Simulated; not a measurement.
Single-point calculation of SnO₂

SnO₂ (P1, 12 atoms in the cell), computed with DFT LDA+D3(BJ), scalar-relativistic, plane waves, PAW, PAW set soft_1, no spin polarisation.

The structure derives from a Materials Project entry. Figures and captions count atoms from 1; the log counts them from 0 in places.

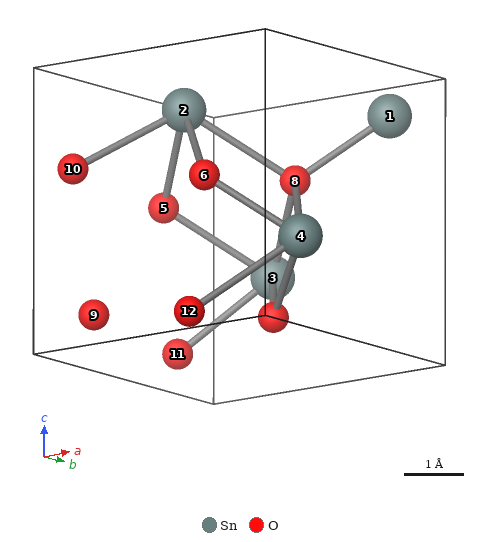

Figure 1. The structure (ball-and-stick view of the cell of the calculation, seen at an oblique angle; atoms are numbered from 1 in the order of the input). An atom can appear more than once, as a periodic image.

Input file
```yaml
crystal:
  lattice:
    - [3.5575294445, 2.0539405825, 2.9070862415]
    - [-3.5575294445, 2.0539405825, 2.9070862415]
    - [0.0, -4.1078811649, 2.9070862415]
  atoms:
    - { symbol: Sn, position: [0.864588768, 0.8644160644, 0.8645024145] }
    - { symbol: Sn, position: [0.3691566384, 0.3603864789, 0.86483512] }
    - { symbol: Sn, position: [0.3603483262, 0.8648664134, 0.3691903078] }
    - { symbol: Sn, position: [0.8648038254, 0.3691947908, 0.3603528101] }
    - { symbol: O, position: [0.1300412743, 0.554952594, 0.5895964251] }
    - { symbol: O, position: [0.607447613, 0.1664318006, 0.5728030716] }
    - { symbol: O, position: [0.5907480224, 0.5716521834, 0.1482368982] }
    - { symbol: O, position: [0.6121843053, 0.6647488737, 0.6384671106] }
    - { symbol: O, position: [0.1309934083, 0.166298291, 0.1486461996] }
    - { symbol: O, position: [0.1279867476, 0.0539625185, 0.638867405] }
    - { symbol: O, position: [0.1058634248, 0.6645586747, 0.1019074433] }
    - { symbol: O, position: [0.6131751165, 0.0760858447, 0.0800407955] }
basis:
  ecutwfc: 520.0
kpoints:
  mp_grid: { grid: [6, 6, 6] }
hamiltonian:
  xc: lda
  pseudopotentials: { kind: paw, paw: { folder: soft_1 } }
  dispersion: d3bj
scf:
  occupations: { method: gaussian, width: 0.05 }
output:
  forces: true
  stress: true
  eigenvalues: true
  write_density: true
  write_potential: true
  elf: true
  volumetric_format: npy
```

Launch command:
```bash
dft run input.yaml --threads 4 --pin off --max-ram 8192MiB --backend cpu --events-out ev --progress --plain --runs-dir out
```

Log
```
Warning: [file] the record states the generating functional pbe (its physics header spells it `PBE`), which answers neither for hamiltonian.xc's functional nor for the lda family's — results may be inconsistent (PPs are generated against a specific XC)
Warning: [file] the record states the generating functional pbe (its physics header spells it `PBE`), which answers neither for hamiltonian.xc's functional nor for the lda family's — results may be inconsistent (PPs are generated against a specific XC)
Warning: the engine holds no damping parameters fitted to this dispersion correction and functional, so the run takes those fitted to pbe (hamiltonian.dispersion, under Limitations)
Engine: dft, x86_64-unknown-linux-gnu
Pseudopotentials: kind: paw
Pseudopotential: Sn, paw, valence charge 14, recommended cutoff 420 eV (normal), [file]
Pseudopotential: O, paw, valence charge 6, recommended cutoff 420 eV (normal), [file]
Functional definition: SPW92
  exchange = slater_x
  correlation = pw_c
Crystal: 12 atoms, lattice volume = 127.452 Å³
Basis set: ecut = 520 eV, 3407 PW (Γ)
Bands: 64, of which v1, the nominal top of the filled ones, is band 52 counted from 1 (51 counted from 0)
Symmetry: 1 space group operations
Space group: P1 (ITA 1), of the structure as read, at distance tolerance 5.0e-5 Å
k-points: 112 of 216 (time reversal used)
Non-local potential: Sn, projectors of the file, l = 0: 2, l = 1: 2, l = 2: 2, l = 3: 1
Non-local potential: O, projectors of the file, l = 0: 2, l = 1: 2, l = 2: 1
PAW form: soft (Blöchl's): semilocal exchange-correlation on the pseudo side does not see the compensation charge
PAW frozen core: Sn, regenerated for the run's functional, and the local potential with it (the file was generated under x = pbe(κ = 0.804, μ = 0.2195149727645171), c = pbe(β = 0.06672455060314922))
PAW frozen core: O, regenerated for the run's functional, and the local potential with it (the file was generated under x = pbe(κ = 0.804, μ = 0.2195149727645171), c = pbe(β = 0.06672455060314922))
PAW one-centre angular grid: Sn, 590 points (default); XC on 64 Gauss nodes
PAW one-centre angular grid: O, 110 points (default); XC on 64 Gauss nodes
Initial density: superposition of atomic densities (chi_scale 0.1, normalization cell, long waves kept (reshape's long-wave potential 0.02 eV rms))
Initial wavefunctions: pseudopotential atomic-orbital guess
Functional: x = slater, c = lda
SCF iter   1: F=—  HF=-27963.455074 eV  |F-HF|=—  |Δ(HF+E_count)|=         —  Δρ=7.20e-2  dr2=5.21e0  ethr=3.10e-3  ⟨swp⟩=6.1  Hψ=28612  notcnv=0  defer=61
preconditioner: auto → Resta (q_TF=auto, 2.637 Å⁻¹)  ε∞=3.9  [insulator: Δε(μ)=1.524 eV  Ē_g=19.769 eV  σ=0.050 eV  W_gap=1.00  n_scr=32 (ndim 8)  ℏωp=33.5 eV  f_vac=0.000  D(μ)=0.00/eV (n_scr^D=0)  ε∞_Penn≈3.9]
SCF iter   2: F=—  HF=-27962.385107 eV  |F-HF|=—  |Δ(HF+E_count)|=    1.07e0  Δρ=3.66e-2  dr2=1.37e0  ethr=3.10e-3  ⟨swp⟩=3.0  Hψ=14586  notcnv=0  defer=868
SCF iter   3: F=—  HF=-27961.994310 eV  |F-HF|=—  |Δ(HF+E_count)|=   3.91e-1  Δρ=5.19e-3  dr2=3.54e-2  ethr=1.32e-3  ⟨swp⟩=2.0  Hψ=9102  notcnv=0  defer=868
SCF iter   4: F=—  HF=-27961.989142 eV  |F-HF|=—  |Δ(HF+E_count)|=   5.17e-3  Δρ=1.17e-3  dr2=2.00e-3  ethr=3.41e-5  ⟨swp⟩=2.9  Hψ=13765  notcnv=0  defer=862
SCF iter   5: F=—  HF=-27961.989346 eV  |F-HF|=—  |Δ(HF+E_count)|=   2.04e-4  Δρ=2.24e-4  dr2=4.90e-5  ethr=1.92e-6  ⟨swp⟩=2.2  Hψ=9561  notcnv=0  defer=862
SCF iter   6: F=—  HF=-27961.989353 eV  |F-HF|=—  |Δ(HF+E_count)|=   7.63e-6  Δρ=7.15e-5  dr2=4.40e-6  ethr=4.71e-8  ⟨swp⟩=2.0  Hψ=12539  notcnv=0  defer=862
SCF iter   7: F=—  HF=-27961.989352 eV  |F-HF|=—  |Δ(HF+E_count)|=   1.18e-6  Δρ=1.35e-5  dr2=1.61e-7  ethr=4.23e-9  ⟨swp⟩=2.0  Hψ=12130  notcnv=0  defer=862
SCF iter   8: F=-27961.989352 eV  HF=-27961.989352 eV  |F-HF|=2.26e-10  |Δ(HF+E_count)|=   1.17e-7  Δρ=1.95e-6  dr2=5.90e-9  ethr=9.62e-11  ⟨swp⟩=15.7  Hψ=57184  notcnv=0
SCF 1 converged in 8 iterations: F = -27961.989352 eV  dr2 = 5.90e-9
  greatest PAW one-centre occupation: 0.997 electrons in one spin orbital (limit 2), on the Sn atom at site 2 (counted from 0), in its partial waves of l = 2
```

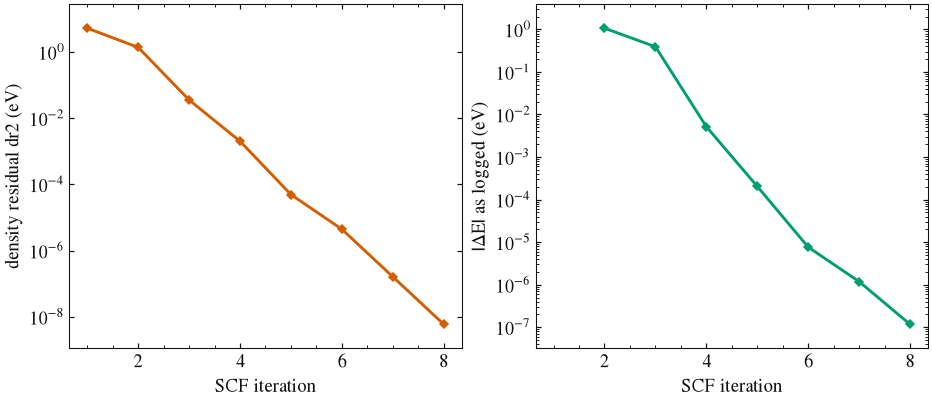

Figure 2. Convergence of the self-consistent field: density residual dr2 and size of the energy change against the SCF iteration. The residual falls at every step.

```
SCF converged after 8 iterations
Free energy (F): -27961.989352 eV
Harris-Foulkes:  -27961.989352 eV  (|F-HF|=2.26e-10)
Internal energy: -27961.989352 eV  (E = F + TS)
E sigma→0 (E₀):  -27961.989352 eV
Fermi energy:    11.829577 eV
--- Per-component energies (eV) ---
  E_band       = -36.154713
  E_kinetic    = 2044.124017
  E_local      = -5351.125748  (includes V_loc(G=0)·N_el)
  E_nonlocal   = 1037.679023
  E_hartree    = 2484.503833
  E_xc         = -1064.679404
  E_vxc        = -1052.445460  (∫ρ·V_xc dr)
  E_paw        = -18135.043176  (= ΣΔE_a)
  E_vpaw       = -1683.398234  (= ΣTr[D̂ρ^β])
  E_aug_tail   = 0.002032  (compensation charges beyond the density's cutoff)
  E_ewald      = -8976.921566
  E_disp       = -3.003298  (pairwise vdW)
  E_core_change = 2.474936  (= ΣΔE_core)
  E_smearing   = -0.000000  (= −TS)
  E_closure    = -0.000000  (closes the sum)
  Σ components = -27961.989352   (vs F -27961.989352, Δ=0.00e0)
--- Forces (eV/Å), atoms counted from 1 ---
  atom   1  Sn     0.00524011     0.14958892     0.00114455
  atom   2  Sn    -0.00108362     0.08139330    -0.07764642
  atom   3  Sn     0.46880193     0.67491293    -0.09308230
  atom   4  Sn    -0.25514386     0.46387029     0.06658139
  atom   5  O     -0.04930836    -0.40681178     0.36408028
  atom   6  O      0.03298146    -0.80831966     0.01091482
  atom   7  O     -0.03973533     0.31802059    -0.13338496
  atom   8  O      0.18724783    -0.19150226     0.05021611
  atom   9  O      0.15374482     0.40530388    -0.33506417
  atom  10  O     -0.52249905    -0.52617316     0.42412187
  atom  11  O      0.02623441    -0.04133026    -0.20231768
  atom  12  O     -0.00647040    -0.11895216    -0.07556275
  max |Σ_I F_I| component: 9.91e-6 eV/Å
--- Stress (GPa, compression-positive) ---
        3.486841      -2.826177      -4.880582
       -2.826177       0.709039       1.002302
       -4.880582       1.002302       1.587124
  P = ⅓ Tr σ = 1.9277 GPa (19.277 kbar)
--- Band table (eV; the first three rows and the last of 112) ---
  k-point 0: bands = ["-9.4722", "-9.3825", "-9.3461", "-8.9533", "-8.7967", "-8.7165", "-8.6844", "-8.6441", "-8.6078", "-8.6039", "-8.5638", "-8.5546", "-8.5237", "-8.5139", "-8.5003", "-8.4862", "-8.4531", "-8.4351", "-8.4025", "-8.3354", "-7.9684", "-6.0078", "-5.8885", "-5.6286", "-4.3760", "-3.7448", "-3.6507", "-3.4955", "2.8094", "2.9679", "3.9193", "5.9227", "5.9345", "6.0997", "6.1436", "6.2079", "6.2630", "8.4463", "8.7852", "8.9475", "9.5557", "9.7803", "10.1436", "10.3348", "10.5813", "10.9933", "11.0277", "11.1334", "11.1585", "11.1949", "11.2192", "11.3037", "12.3448", "15.2366", "16.4093", "16.6018", "18.8300", "18.9579", "19.0713", "19.1600", "19.8523", "20.6738", "20.8365", "21.8429"]
  k-point 1: bands = ["-9.4348", "-9.3500", "-9.3174", "-8.9612", "-8.8509", "-8.7423", "-8.6651", "-8.6624", "-8.6383", "-8.6025", "-8.5761", "-8.5533", "-8.5381", "-8.5206", "-8.5144", "-8.4866", "-8.4591", "-8.4369", "-8.4049", "-8.3415", "-7.8720", "-6.1041", "-5.8320", "-5.4939", "-4.2980", "-3.8773", "-3.6948", "-3.6604", "2.8853", "3.2718", "3.9327", "5.7972", "5.9029", "6.0326", "6.2067", "6.3343", "6.8758", "7.9871", "8.6888", "8.9315", "9.0313", "9.8143", "10.1885", "10.3911", "10.6247", "10.7378", "10.8351", "10.8576", "11.1137", "11.1346", "11.2135", "11.2942", "13.1096", "15.4644", "16.3702", "16.6201", "18.7331", "18.7795", "19.2072", "19.4516", "19.5878", "21.0389", "21.1022", "21.8454"]
  k-point 2: bands = ["-9.3261", "-9.2601", "-9.2369", "-9.0093", "-8.9695", "-8.9199", "-8.6536", "-8.6488", "-8.6269", "-8.6142", "-8.5801", "-8.5679", "-8.5503", "-8.5417", "-8.5340", "-8.4968", "-8.4689", "-8.4408", "-8.4028", "-8.3579", "-7.5835", "-6.5899", "-5.3893", "-5.1402", "-4.2588", "-4.1711", "-4.0627", "-3.7798", "3.0823", "3.5888", "4.4475", "5.6767", "5.7868", "5.9613", "6.5882", "6.9945", "7.2028", "7.5191", "7.8603", "8.2161", "9.3600", "9.6458", "9.9612", "10.2958", "10.3384", "10.4281", "10.6621", "10.7267", "11.0920", "11.1184", "11.2035", "11.2668", "14.2591", "15.8311", "16.2499", "16.7180", "18.2325", "18.7976", "19.1267", "19.9499", "20.5184", "21.0255", "21.4175", "21.6639"]
  k-point 111: bands = ["-9.3558", "-9.3251", "-9.2992", "-9.2652", "-8.8352", "-8.8264", "-8.7548", "-8.7020", "-8.6608", "-8.6523", "-8.6418", "-8.6343", "-8.5144", "-8.4843", "-8.4690", "-8.4450", "-8.4423", "-8.4239", "-8.3656", "-8.3410", "-5.9814", "-5.7626", "-5.4278", "-5.2930", "-5.0032", "-4.9532", "-4.8805", "-4.8166", "4.9852", "5.0167", "5.2090", "5.2926", "7.2790", "7.3486", "7.5547", "7.6787", "7.7580", "7.9225", "8.0420", "8.2286", "8.3842", "8.4435", "9.0203", "9.1782", "9.4583", "9.4905", "9.5013", "9.6115", "9.7838", "9.8672", "9.9319", "10.0064", "16.2004", "16.3744", "16.7506", "16.8379", "18.7022", "19.1274", "20.1171", "20.9882", "21.4563", "21.7662", "21.8719", "22.0182"]
```

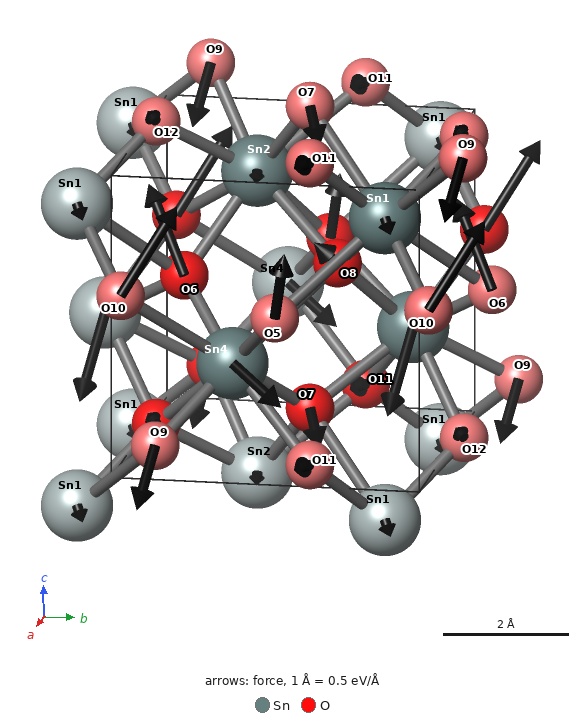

Figure 3. Forces on the atoms as black arrows (ball-and-stick view of the cell of the calculation, seen slightly off an axis; neighbours outside the cell are drawn fainter; atoms are numbered from 1 in the order of the input). The largest act on O10 (0.85 eV/Å); Sn3 (0.83 eV/Å); O6 (0.81 eV/Å); O5, O9 (0.55 eV/Å), among others. The geometry is not a stationary point of this energy.

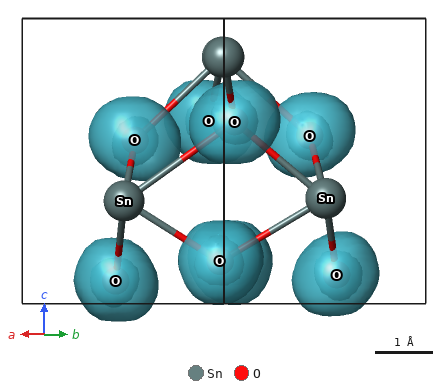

Figure 4. Isosurface of the ELF at 0.75 (cyan), seen along [110]. Only the valence region is drawn (cores and ρ < 0.01 e/Å³ removed). Sticks mark near contacts. The outline is the cell set on symmetry axes. Profiles from the grid: Sn–O (1.96 Å): the ELF is about 0.30 at the midpoint. Sn–O (2.02 Å): the ELF is about 0.30 at the midpoint. The fields are those of the smooth PAW valence density.

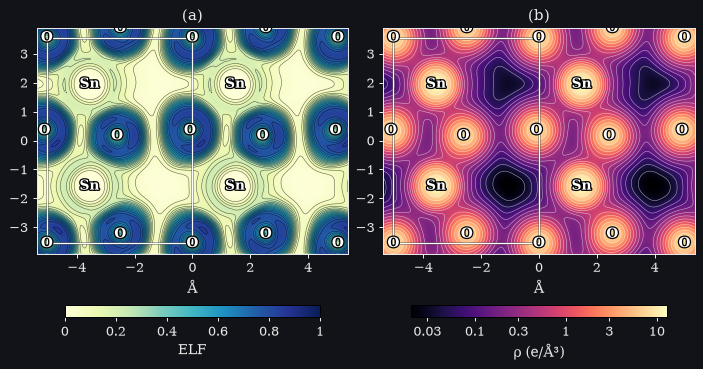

Figure 5. (a) ELF; (b) valence electron density on the (101) plane of the conventional cell. The section cuts through Sn and O sites. Sn–O (1.99 Å): ρ at the midpoint is about 0.76 e/Å³; the ELF is about 0.30 at the midpoint. Sn–O (2.03 Å): ρ is about 0.69 e/Å³ halfway; the ELF is about 0.30 at the midpoint. Sn–O (2.18 Å): ρ at the midpoint is about 0.5 e/Å³; the ELF is about 0.25 at the midpoint. Sn–O (2.24 Å): the density is about 0.44 e/Å³ at the midpoint; the ELF is about 0.20 at the midpoint. Sn–O (2.24 Å): ρ is about 0.44 e/Å³ halfway; the ELF is about 0.20 at the midpoint. Away from the nuclei the density in this plane falls to 0.02 e/Å³ at its lowest.

Summary

```tsv
quantity	value
outcome	converged
space group (tolerance 0.01 Å)	P1 (1)
electrons treated	104
free energy	−27961.9894 eV
Fermi energy	11.830 eV
gap on the k-point mesh	1.03 eV
pressure	1.93 GPa
largest force (length of the vector)	0.854 eV/Å
hardware	4 threads of Intel Xeon (Granite Rapids), 32 GiB of memory available, shared host
wall time	21 s (CPU time 82 s)
peak memory	1.1 GiB
```

Notes on the run: the PAW datasets were made with another functional; the dispersion correction has no parameters fitted for this combination and takes those fitted for PBE.
